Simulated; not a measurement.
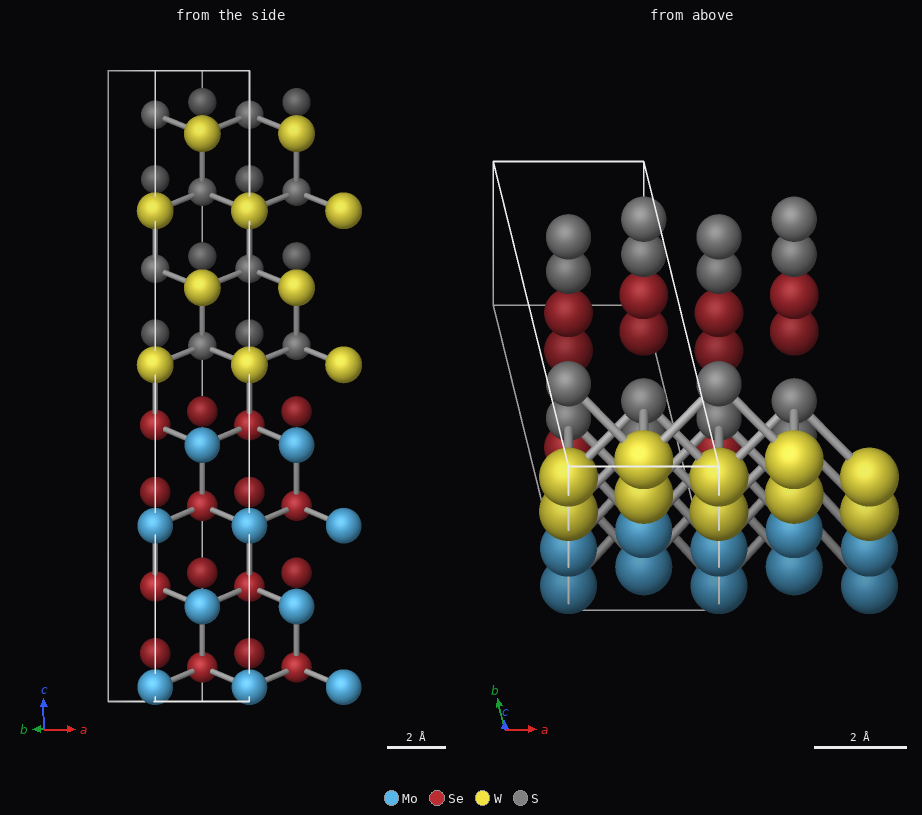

A ball-and-stick picture of a periodic stack of two materials, seen from the side and from above; the box is the simulation cell in a reduced setting, and 2×1 cells are drawn in the plane (a layer on the cell's face shows at both ends).

What does the stack consist of?

MoSe2 (1 0 1) (R3m, 12 atoms) and WS2 (1 0 1) (R3m, 12 atoms).

Give the in-plane cell and the period of the stack.

The in-plane vectors are 3.27 and 6.83 Å long, those of MoSe2, to which WS2 is strained; the stack repeats after 21.9 Å.

The atoms and the stacking vector were relaxed with the program, DFT PBEsol, scalar-relativistic, plane waves, PAW, the in-plane cell held. The two parents, named as they started, are listed structures, not always the stable forms, and thin layers can change their stacking on relaxation.

Cost: the PBEsol cell relaxation behind this (24 atoms in its input) took 3.9 min (wall time) on 4 threads of Intel Xeon Platinum 8375C (Ice Lake), with a peak memory of 2.6 GiB. The host was shared, and the program was a development build.
